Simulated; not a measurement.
# LuCuS₂: density of states around the gap, and what it means for S

LuCuS₂ (space group P3m1, No. 156), with a = 3.799 Å and c = 5.989 Å. The bands were computed in the unnamed code with PBEsol on 18 × 18 × 10 k-points. The curves assume rigid bands and one relaxation time τ for all carriers.

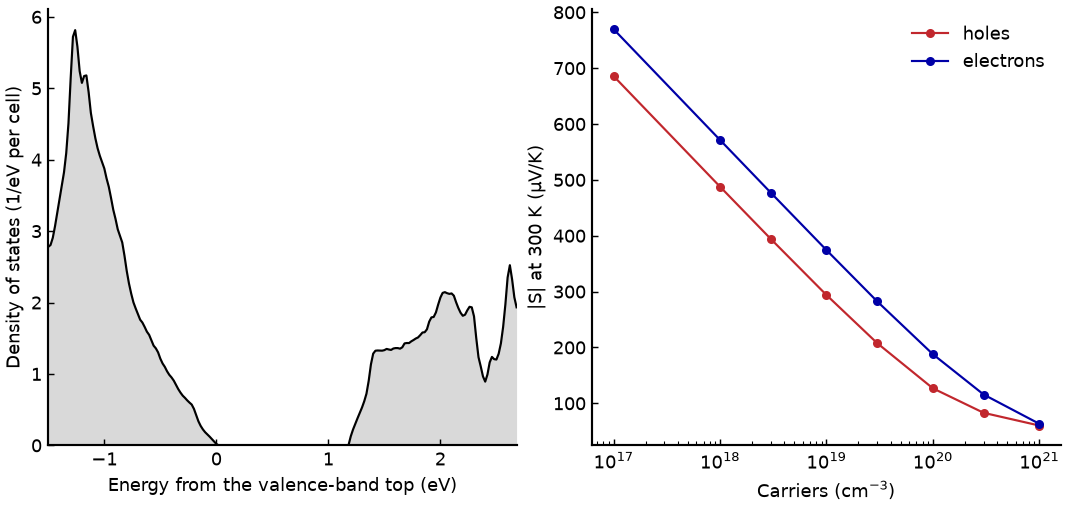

The computed gap is 1.19 eV; gaps from PBEsol are as a rule too small. Within 0.3 eV of the edges of the gap the cell has 0.10 states below and 0.24 above, both spins counted. Where an edge holds more states, the same number of carriers leaves the Fermi level further out of the band, so |S| is larger for electrons: 188 against 127 µV/K for holes at 10²⁰ cm⁻³. The run says nothing on whether this crystal structure is the stable one.

Wall times in the study that this comes from, which may hold more runs than are used here (unnamed code, PBEsol, LuCuS2, 4 atoms, cutoff 420 eV), all on 2 threads of AMD EPYC 9R45 (Zen 5), shared host:

| run | k-mesh | dense mesh | runs | wall time |
| --- | --- | --- | --- | --- |
| SCF | 6×6×4 | – | 1 | 1.9 s |
| cell relaxation | 9×9×6 | – | 2 | 6.3 to 20 s each |
| SCF, dense-mesh levels and bands, from a saved state | 9×9×6 | 18×18×10 | 1 | 12 s |
| SCF and states at listed k-points, from a saved state | 9×9×6 | – | 1 | 7 s |
